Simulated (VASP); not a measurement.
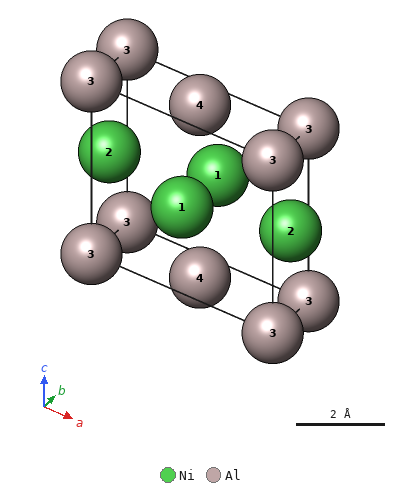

*The input geometry (spheres-only view of the cell of the calculation, seen slightly off an axis; atoms are numbered from 1 in the order of the input).*

## Run report: AlNi, geometry relaxation (part 1 of 5)

AlNi (4 atoms in the cell), computed with Kohn-Sham DFT of a periodic cell, revPBE with D4, DFT+U, VASP PAW PBE potentials, recommended, spin-polarised (VASP 6.6.1).

The structure derives from a Materials Project entry.

INCAR
```
  ALGO = Fast
  EDIFF = 1E-7
  EDIFFG = -0.005
  ENCUT = 300
  GGA = RE
  IBRION = 2
  ISIF = 3
  ISMEAR = 1
  ISPIN = 2
  IVDW = 13
  LASPH = T
  LCHARG = F
  LDAU = T
  LDAUJ = 0 0
  LDAUL = 2 -1
  LDAUPRINT = 1
  LDAUTYPE = 2
  LDAUU = 3 0
  LMAXMIX = 4
  LORBIT = 11
  LREAL = F
  LWAVE = F
  MAGMOM = 1 1 0 0
  NELM = 100
  NSW = 60
  PREC = Accurate
  SIGMA = 0.2
```

KPOINTS
```
k-points
0
Monkhorst-Pack
  4 7 5
```

POSCAR
```
Ni Al
 1.0000000000000000
     4.6013620000000000    0.0000000000000000    0.0000000000000000
     0.0000000000000000    2.7893599999999998    0.0000000000000000
    -1.3564510010515902    0.0000000000000000    3.8808380020441806
 Ni  Al 
   2   2
Cartesian
  1.6224554994742049  0.0000000000000000  1.9404190010220903
 -0.6782255005257951  1.3946799999999999  1.9404190010220903
  0.0000000000000000  0.0000000000000000  0.0000000000000000
  2.3006810000000000  1.3946799999999999  0.0000000000000000
```

Machine: 1 thread of Intel Xeon (Granite Rapids), 64 GiB of memory available, shared host.

Launch command:
```bash
ase convert -i cif -o vasp AlNi.cif POSCAR
cat potpaw_PBE.64/Ni/POTCAR potpaw_PBE.64/Al/POTCAR > POTCAR
mpirun -np 1 vasp_std > vasp.out
```

OSZICAR
```
N       E                     dE             d eps       ncg     rms          rms(c)
DAV:   1     0.967115169567E+02    0.96712E+02   -0.80728E+03  2912   0.103E+03
DAV:   2    -0.130753117408E+02   -0.10979E+03   -0.10618E+03  2890   0.238E+02
DAV:   3    -0.165396000915E+02   -0.34643E+01   -0.34134E+01  3306   0.544E+01
DAV:   4    -0.165950434100E+02   -0.55443E-01   -0.55397E-01  3328   0.623E+00
DAV:   5    -0.165964433581E+02   -0.13999E-02   -0.13999E-02  3366   0.101E+00    0.149E+01
RMM:   6    -0.208316830576E+02   -0.42352E+01   -0.43821E+01  2880   0.790E+01    0.232E+01
RMM:   7    -0.151024452129E+02    0.57292E+01   -0.14181E+01  2880   0.474E+01    0.379E+00
RMM:   8    -0.150310846724E+02    0.71361E-01   -0.80394E-01  2880   0.794E+00    0.155E+00
RMM:   9    -0.150289785671E+02    0.21061E-02   -0.18314E-01  2880   0.269E+00    0.675E-01
RMM:  10    -0.150307910286E+02   -0.18125E-02   -0.10595E-02  2888   0.982E-01    0.349E-01
RMM:  11    -0.150303525060E+02    0.43852E-03   -0.37373E-03  2894   0.675E-01    0.133E-01
RMM:  12    -0.150303191688E+02    0.33337E-04   -0.80328E-04  2898   0.319E-01    0.724E-02
RMM:  13    -0.150303848064E+02   -0.65638E-04   -0.25580E-04  2942   0.112E-01    0.461E-02
RMM:  14    -0.150303875178E+02   -0.27114E-05   -0.37626E-05  3015   0.600E-02    0.212E-02
RMM:  15    -0.150303894400E+02   -0.19221E-05   -0.12027E-05  3074   0.280E-02    0.690E-03
RMM:  16    -0.150303899542E+02   -0.51421E-06   -0.29465E-06  2993   0.132E-02    0.395E-03
RMM:  17    -0.150303899696E+02   -0.15466E-07   -0.74510E-07  2473   0.618E-03
   1 F= -.17903634E+02 E0= -.17905041E+02  d E =-.179036E+02  mag=    -0.0000
       N       E                     dE             d eps       ncg     rms          rms(c)
DAV:   1    -0.187451239160E+02   -0.37147E+01   -0.38496E+01  3052   0.905E+01    0.200E+01
RMM:   2    -0.251337867921E+02   -0.63887E+01   -0.81406E+01  2882   0.114E+02    0.288E+01
RMM:   3    -0.150062062830E+02    0.10128E+02   -0.26745E+01  2880   0.643E+01    0.382E+00
RMM:   4    -0.148572259971E+02    0.14898E+00   -0.12519E+00  2880   0.112E+01    0.258E+00
RMM:   5    -0.148479902721E+02    0.92357E-02   -0.27010E-01  2880   0.268E+00    0.703E-01
RMM:   6    -0.148483823492E+02   -0.39208E-03   -0.17756E-02  2899   0.149E+00    0.517E-01
RMM:   7    -0.148496484303E+02   -0.12661E-02   -0.35859E-03  2895   0.562E-01    0.293E-01
RMM:   8    -0.148490272345E+02    0.62120E-03   -0.36440E-03  2896   0.711E-01    0.393E-02
RMM:   9    -0.148491226134E+02   -0.95379E-04   -0.84503E-04  2974   0.178E-01    0.430E-02
RMM:  10    -0.148491265131E+02   -0.38997E-05   -0.73351E-05  3102   0.767E-02    0.379E-02
RMM:  11    -0.148491266391E+02   -0.12602E-06   -0.18143E-05  3337   0.334E-02    0.347E-02
RMM:  12    -0.148491134757E+02    0.13163E-04   -0.44374E-05  2898   0.754E-02    0.730E-03
RMM:  13    -0.148491138075E+02   -0.33179E-06   -0.43405E-06  2858   0.137E-02    0.328E-03
RMM:  14    -0.148491136206E+02    0.18691E-06   -0.34926E-07  2171   0.457E-03    0.197E-03
RMM:  15    -0.148491135043E+02    0.11627E-06   -0.16537E-07  1806   0.467E-03    0.408E-04
RMM:  16    -0.148491135040E+02    0.28103E-09   -0.32814E-08  1695   0.195E-03
   2 F= -.17944697E+02 E0= -.17946010E+02  d E =-.410629E-01  mag=     0.0000
       N       E                     dE             d eps       ncg     rms          rms(c)
DAV:   1    -0.153532003398E+02   -0.50409E+00   -0.41383E+00  3068   0.332E+01    0.585E+00
RMM:   2    -0.158507011765E+02   -0.49750E+00   -0.56679E+00  2880   0.267E+01    0.851E+00
RMM:   3    -0.149622250234E+02    0.88848E+00   -0.21796E+00  2880   0.205E+01    0.143E+00
RMM:   4    -0.149493920340E+02    0.12833E-01   -0.31549E-02  2880   0.218E+00    0.392E-01
RMM:   5    -0.149484951724E+02    0.89686E-03   -0.76562E-03  2880   0.907E-01    0.291E-01
RMM:   6    -0.149477090646E+02    0.78611E-03   -0.27362E-03  2883   0.633E-01    0.325E-02
RMM:   7    -0.149477670316E+02   -0.57967E-04   -0.47381E-04  2908   0.188E-01    0.105E-02
RMM:   8    -0.149477806493E+02   -0.13618E-04   -0.10192E-04  3164   0.778E-02    0.609E-03
RMM:   9    -0.149477830544E+02   -0.24050E-05   -0.16900E-05  2987   0.395E-02    0.688E-03
RMM:  10    -0.149477828855E+02    0.16891E-06   -0.77465E-06  2860   0.273E-02    0.295E-03
RMM:  11    -0.149477831899E+02   -0.30449E-06   -0.25499E-06  2684   0.105E-02    0.202E-03
RMM:  12    -0.149477832139E+02   -0.23985E-07   -0.39802E-07  2113   0.446E-03
   3 F= -.17963330E+02 E0= -.17964787E+02  d E =-.596962E-01  mag=     0.0000
       N       E                     dE             d eps       ncg     rms          rms(c)
DAV:   1    -0.149453708442E+02    0.24123E-02   -0.60242E-03  3148   0.123E+00    0.232E-01
RMM:   2    -0.149462397343E+02   -0.86889E-03   -0.97871E-03  2880   0.115E+00    0.327E-01
RMM:   3    -0.149447719289E+02    0.14678E-02   -0.36485E-03  2880   0.820E-01    0.391E-02
RMM:   4    -0.149447664754E+02    0.54534E-05   -0.53595E-05  2880   0.602E-02    0.797E-03
RMM:   5    -0.149447661839E+02    0.29153E-06   -0.78423E-06  2880   0.306E-02    0.261E-03
RMM:   6    -0.149447659560E+02    0.22786E-06   -0.10253E-06  2775   0.999E-03    0.250E-03
RMM:   7    -0.149447657772E+02    0.17882E-06   -0.70689E-07  2668   0.970E-03    0.921E-04
RMM:   8    -0.149447657212E+02    0.56012E-07   -0.11594E-07  1696   0.341E-03
   4 F= -.17963299E+02 E0= -.17964754E+02  d E =-.596655E-01  mag=     0.0000
       N       E                     dE             d eps       ncg     rms          rms(c)
DAV:   1    -0.149459732448E+02   -0.12075E-02   -0.37519E-02  3062   0.157E+00    0.219E-01
RMM:   2    -0.149454118669E+02    0.56138E-03   -0.88723E-04  2880   0.361E-01    0.140E-01
RMM:   3    -0.149453272433E+02    0.84624E-04   -0.10961E-03  2880   0.399E-01    0.134E-01
RMM:   4    -0.149450855422E+02    0.24170E-03   -0.43714E-04  2880   0.252E-01    0.957E-03
RMM:   5    -0.149450889173E+02   -0.33751E-05   -0.40165E-05  2880   0.414E-02    0.471E-03
RMM:   6    -0.149450894022E+02   -0.48490E-06   -0.27420E-06  2930   0.141E-02    0.218E-03
RMM:   7    -0.149450895077E+02   -0.10552E-06   -0.74205E-07  2567   0.745E-03    0.459E-04
RMM:   8    -0.149450895210E+02   -0.13321E-07   -0.17273E-07  1866   0.345E-03
   5 F= -.17964043E+02 E0= -.17965312E+02  d E =-.743609E-03  mag=    -0.0000
       N       E                     dE             d eps       ncg     rms          rms(c)
DAV:   1    -0.149538560783E+02   -0.87666E-02   -0.33675E-01  3060   0.469E+00    0.661E-01
RMM:   2    -0.149489316886E+02    0.49244E-02   -0.92085E-03  2880   0.116E+00    0.435E-01
RMM:   3    -0.149479934909E+02    0.93820E-03   -0.98444E-03  2880   0.121E+00    0.398E-01
RMM:   4    -0.149458265641E+02    0.21669E-02   -0.37021E-03  2880   0.722E-01    0.267E-02
RMM:   5    -0.149458592555E+02   -0.32691E-04   -0.35159E-04  2880   0.127E-01    0.153E-02
RMM:   6    -0.149458631457E+02   -0.38902E-05   -0.27722E-05  2933   0.466E-02    0.792E-03
RMM:   7    -0.149458641960E+02   -0.10502E-05   -0.82243E-06  2998   0.283E-02    0.142E-03
RMM:   8    -0.149458644196E+02   -0.22365E-06   -0.26471E-06  3019   0.115E-02    0.154E-03
RMM:   9    -0.149458644612E+02   -0.41564E-07   -0.41151E-07  2109   0.499E-03
   6 F= -.17966245E+02 E0= -.17966884E+02  d E =-.294557E-02  mag=     0.0000
       N       E                     dE             d eps       ncg     rms          rms(c)
DAV:   1    -0.149796972517E+02   -0.33833E-01   -0.13397E+00  3082   0.936E+00    0.133E+00
RMM:   2    -0.149604445742E+02    0.19253E-01   -0.43013E-02  2880   0.251E+00    0.907E-01
RMM:   3    -0.149555579286E+02    0.48866E-02   -0.39597E-02  2880   0.246E+00    0.779E-01
RMM:   4    -0.149470864702E+02    0.84715E-02   -0.13727E-02  2880   0.136E+00    0.502E-02
RMM:   5    -0.149472222941E+02   -0.13582E-03   -0.13672E-03  2880   0.258E-01    0.340E-02
RMM:   6    -0.149472361115E+02   -0.13817E-04   -0.13360E-04  2944   0.111E-01    0.185E-02
RMM:   7    -0.149472410630E+02   -0.49515E-05   -0.40498E-05  2954   0.654E-02    0.435E-03
RMM:   8    -0.149472421023E+02   -0.10393E-05   -0.14411E-05  3248   0.272E-02    0.358E-03
RMM:   9    -0.149472423424E+02   -0.24010E-06   -0.24261E-06  2883   0.109E-02    0.422E-03
RMM:  10    -0.149472424284E+02   -0.85968E-07   -0.43629E-07  2310   0.697E-03
   7 F= -.17971128E+02 E0= -.17971079E+02  d E =-.782825E-02  mag=    -0.0000
       N       E                     dE             d eps       ncg     rms          rms(c)
DAV:   1    -0.150624373440E+02   -0.11520E+00   -0.53082E+00  3092   0.187E+01    0.267E+00
RMM:   2    -0.149850103803E+02    0.77427E-01   -0.18243E-01  2880   0.510E+00    0.182E+00
RMM:   3    -0.149628053357E+02    0.22205E-01   -0.15866E-01  2880   0.494E+00    0.151E+00
RMM:   4    -0.149304037919E+02    0.32402E-01   -0.52277E-02  2880   0.261E+00    0.957E-02
RMM:   5    -0.149309768367E+02   -0.57304E-03   -0.54137E-03  2880   0.524E-01    0.732E-02
RMM:   6    -0.149310346712E+02   -0.57835E-04   -0.62741E-04  2933   0.252E-01    0.408E-02
RMM:   7    -0.149310564069E+02   -0.21736E-04   -0.18544E-04  2940   0.140E-01    0.108E-02
RMM:   8    -0.149310612989E+02   -0.48921E-05   -0.72627E-05  3245   0.585E-02    0.850E-03
RMM:   9    -0.149310623966E+02   -0.10976E-05   -0.10787E-05  3259   0.233E-02    0.953E-03
RMM:  10    -0.149310623851E+02    0.11527E-07   -0.19753E-06  2815   0.150E-02    0.583E-03
RMM:  11    -0.149310626476E+02   -0.26250E-06   -0.61961E-07  2475   0.555E-03    0.518E-03
RMM:  12    -0.149310625722E+02    0.75328E-07   -0.17369E-07  1844   0.489E-03
   8 F= -.17964648E+02 E0= -.17965436E+02  d E =-.134914E-02  mag=    -0.0000
       N       E                     dE             d eps       ncg     rms          rms(c)
DAV:   1    -0.150216243192E+02   -0.90562E-01   -0.30718E+00  3092   0.146E+01    0.208E+00
RMM:   2    -0.149858000174E+02    0.35824E-01   -0.17614E-01  2880   0.530E+00    0.162E+00
RMM:   3    -0.149640728741E+02    0.21727E-01   -0.99138E-02  2880   0.400E+00    0.108E+00
RMM:   4    -0.149462324232E+02    0.17840E-01   -0.24176E-02  2880   0.164E+00    0.855E-02
RMM:   5    -0.149464309832E+02   -0.19856E-03   -0.26487E-03  2882   0.387E-01    0.512E-02
RMM:   6    -0.149464613440E+02   -0.30361E-04   -0.33433E-04  2912   0.182E-01    0.275E-02
RMM:   7    -0.149464737591E+02   -0.12415E-04   -0.10686E-04  2950   0.108E-01    0.682E-03
RMM:   8    -0.149464763826E+02   -0.26235E-05   -0.38055E-05  3268   0.448E-02    0.563E-03
RMM:   9    -0.149464770259E+02   -0.64336E-06   -0.60741E-06  3168   0.173E-02    0.768E-03
RMM:  10    -0.149464770053E+02    0.20664E-07   -0.97045E-07  2738   0.955E-03
   9 F= -.17972362E+02 E0= -.17971992E+02  d E =-.906261E-02  mag=     0.0000
       N       E                     dE             d eps       ncg     rms          rms(c)
DAV:   1    -0.149470201220E+02   -0.54310E-03   -0.56575E-02  3068   0.195E+00    0.277E-01
RMM:   2    -0.149462609054E+02    0.75922E-03   -0.23545E-03  2880   0.601E-01    0.199E-01
RMM:   3    -0.149459769668E+02    0.28394E-03   -0.17135E-03  2880   0.518E-01    0.153E-01
RMM:   4    -0.149456364334E+02    0.34053E-03   -0.50400E-04  2880   0.250E-01    0.109E-02
RMM:   5    -0.149456413652E+02   -0.49317E-05   -0.54017E-05  2880   0.526E-02    0.696E-03
RMM:   6    -0.149456418495E+02   -0.48439E-06   -0.55709E-06  2927   0.228E-02    0.360E-03
RMM:   7    -0.149456420694E+02   -0.21981E-06   -0.16872E-06  2912   0.133E-02    0.103E-03
RMM:   8    -0.149456421162E+02   -0.46875E-07   -0.58737E-07  2340   0.564E-03
  10 F= -.17972455E+02 E0= -.17972025E+02  d E =-.915592E-02  mag=     0.0000
       N       E                     dE             d eps       ncg     rms          rms(c)
DAV:   1    -0.149465315692E+02   -0.88950E-03   -0.48636E-03  3096   0.588E-01    0.870E-02
RMM:   2    -0.149464774398E+02    0.54129E-04   -0.34225E-04  2880   0.228E-01    0.709E-02
RMM:   3    -0.149464303059E+02    0.47134E-04   -0.19383E-04  2880   0.178E-01    0.432E-02
RMM:   4    -0.149464024547E+02    0.27851E-04   -0.37375E-05  2880   0.613E-02    0.281E-03
RMM:   5    -0.149464029668E+02   -0.51217E-06   -0.37341E-06  2880   0.166E-02    0.246E-03
RMM:   6    -0.149464031132E+02   -0.14634E-06   -0.85151E-07  2707   0.103E-02    0.172E-03
RMM:   7    -0.149464031926E+02   -0.79459E-07   -0.25178E-07  1921   0.530E-03
  11 F= -.17972758E+02 E0= -.17972333E+02  d E =-.302642E-03  mag=     0.0000
       N       E                     dE             d eps       ncg     rms          rms(c)
DAV:   1    -0.149496856106E+02   -0.32825E-02   -0.43715E-02  3098   0.176E+00    0.261E-01
RMM:   2    -0.149491902342E+02    0.49538E-03   -0.30051E-03  2880   0.676E-01    0.210E-01
RMM:   3    -0.149487748420E+02    0.41539E-03   -0.17206E-03  2880   0.531E-01    0.130E-01
RMM:   4    -0.149485252805E+02    0.24956E-03   -0.33794E-04  2880   0.185E-01    0.837E-03
RMM:   5    -0.149485296034E+02   -0.43229E-05   -0.33468E-05  2880   0.493E-02    0.727E-03
RMM:   6    -0.149485304884E+02   -0.88503E-06   -0.74452E-06  2884   0.303E-02    0.506E-03
RMM:   7    -0.149485307934E+02   -0.30498E-06   -0.21646E-06  2930   0.154E-02    0.847E-04
RMM:   8    -0.149485308055E+02   -0.12127E-07   -0.62015E-07  2391   0.535E-03
  12 F= -.17973528E+02 E0= -.17973157E+02  d E =-.107228E-02  mag=     0.0000
       N       E                     dE             d eps       ncg     rms          rms(c)
DAV:   1    -0.149566165076E+02   -0.80857E-02   -0.17403E-01  3112   0.351E+00    0.518E-01
RMM:   2    -0.149545890491E+02    0.20275E-02   -0.11689E-02  2880   0.133E+00    0.414E-01
RMM:   3    -0.149529891960E+02    0.15999E-02   -0.67596E-03  2880   0.105E+00    0.259E-01
RMM:   4    -0.149519954746E+02    0.99372E-03   -0.13604E-03  2880   0.373E-01    0.168E-02
RMM:   5    -0.149520125079E+02   -0.17033E-04   -0.13412E-04  2880   0.981E-02    0.144E-02
RMM:   6    -0.149520156113E+02   -0.31034E-05   -0.29670E-05  2884   0.605E-02    0.100E-02
RMM:   7    -0.149520164149E+02   -0.80358E-06   -0.86114E-06  2950   0.305E-02    0.170E-03
RMM:   8    -0.149520165341E+02   -0.11918E-06   -0.24521E-06  2958   0.105E-02    0.187E-03
RMM:   9    -0.149520165740E+02   -0.39917E-07   -0.35153E-07  2026   0.476E-03
  13 F= -.17974394E+02 E0= -.17974292E+02  d E =-.193860E-02  mag=     0.0000
       N       E                     dE             d eps       ncg     rms          rms(c)
DAV:   1    -0.149534246981E+02   -0.14082E-02   -0.19077E-02  3112   0.116E+00    0.171E-01
RMM:   2    -0.149531925236E+02    0.23217E-03   -0.11968E-03  2880   0.425E-01    0.134E-01
RMM:   3    -0.149530297282E+02    0.16280E-03   -0.72705E-04  2880   0.343E-01    0.862E-02
RMM:   4    -0.149529198104E+02    0.10992E-03   -0.15264E-04  2880   0.127E-01    0.552E-03
RMM:   5    -0.149529218226E+02   -0.20123E-05   -0.15303E-05  2880   0.330E-02    0.484E-03
RMM:   6    -0.149529222447E+02   -0.42212E-06   -0.33744E-06  2872   0.203E-02    0.331E-03
RMM:   7    -0.149529224170E+02   -0.17226E-06   -0.97942E-07  2753   0.102E-02    0.569E-04
RMM:   8    -0.149529224140E+02    0.29954E-08   -0.27504E-07  1983   0.369E-03
  14 F= -.17974447E+02 E0= -.17974469E+02  d E =-.199137E-02  mag=     0.0000
       N       E                     dE             d eps       ncg     rms          rms(c)
DAV:   1    -0.149544883578E+02   -0.15659E-02   -0.54131E-03  3112   0.622E-01    0.931E-02
RMM:   2    -0.149544326642E+02    0.55694E-04   -0.57729E-04  2880   0.300E-01    0.821E-02
RMM:   3    -0.149543607343E+02    0.71930E-04   -0.25608E-04  2880   0.207E-01    0.433E-02
RMM:   4    -0.149543278236E+02    0.32911E-04   -0.46205E-05  2880   0.653E-02    0.339E-03
RMM:   5    -0.149543283028E+02   -0.47919E-06   -0.48478E-06  2880   0.191E-02    0.270E-03
RMM:   6    -0.149543284350E+02   -0.13225E-06   -0.10418E-06  2824   0.109E-02    0.149E-03
RMM:   7    -0.149543285093E+02   -0.74253E-07   -0.32213E-07  2117   0.656E-03
  15 F= -.17975251E+02 E0= -.17975265E+02  d E =-.804386E-03  mag=    -0.0000
       N       E                     dE             d eps       ncg     rms          rms(c)
DAV:   1    -0.149595037391E+02   -0.51753E-02   -0.48608E-02  3122   0.186E+00    0.279E-01
RMM:   2    -0.149590115919E+02    0.49215E-03   -0.52579E-03  2880   0.905E-01    0.248E-01
RMM:   3    -0.149583531660E+02    0.65843E-03   -0.23123E-03  2880   0.622E-01    0.130E-01
```

Timing: the revPBE+D4+U cell relaxation behind this (4 atoms in its input) took 3.7 min of wall time on one MPI rank of Intel Xeon 6975P-C (Granite Rapids). The machine was shared with other jobs, which can slow a run.
